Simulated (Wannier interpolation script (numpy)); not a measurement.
# Spin Hall conductivity of Pd as the cell is strained

Pd in the cubic space group Im3̄m, a = 3.145 Å. The run is a PBEsol calculation with spin–orbit coupling in the unnamed code; Wannier functions (6 × 6 × 6 k-points) carry it to the 114 × 114 × 114 points of the sum, with Fermi occupations at 300 K. Here σ^z_xy means spin along z carried along x by a field along y, in units of (ħ/e) S/cm; papers that use ħ/2e print twice the number. The other runs scale all edges of this cell.

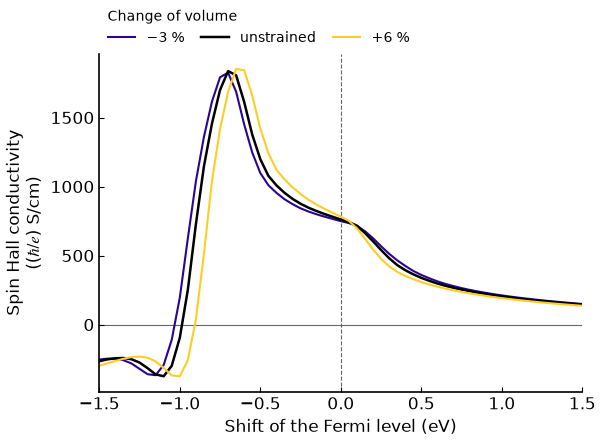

| change of volume | cell volume (Å³) | spin Hall conductivity σ^z_xy at the Fermi level ((ħ/e) S/cm) |
| --- | --- | --- |
| −3 % | 15.08 | 750 |
| unstrained | 15.55 | 761 |
| +6 % | 16.48 | 782 |

At the Fermi level the spin Hall conductivity σ^z_xy stays within 750 to 782 (ħ/e) S/cm over the series. Each curve has its own Fermi level as zero. The sums over the strained cells run over 108 × 108 × 108 or 114 × 114 × 114 points. Impurity scattering (skew scattering, side jump) isn't included. Pd normally takes another structure (Fm3̄m).

The underlying crystal structure is not the ambient form of Pd, or its cell was measured under non-ambient conditions.

Run times and hardware (Wannier interpolation script, PBEsol, spin-orbit, Pd, 1 atom, k-mesh 6×6×6, cutoff 420 eV), all on 2 threads of Arm Neoverse V1, shared host:

| run | runs | wall time |
| --- | --- | --- |
| sums over meshes up to 114×114×114 | 2 | 40 s each |
| sums over meshes up to 108×108×108 | 1 | 37 s |

Each time is that of one step. Some steps read the files of earlier runs, which need not all be listed here.
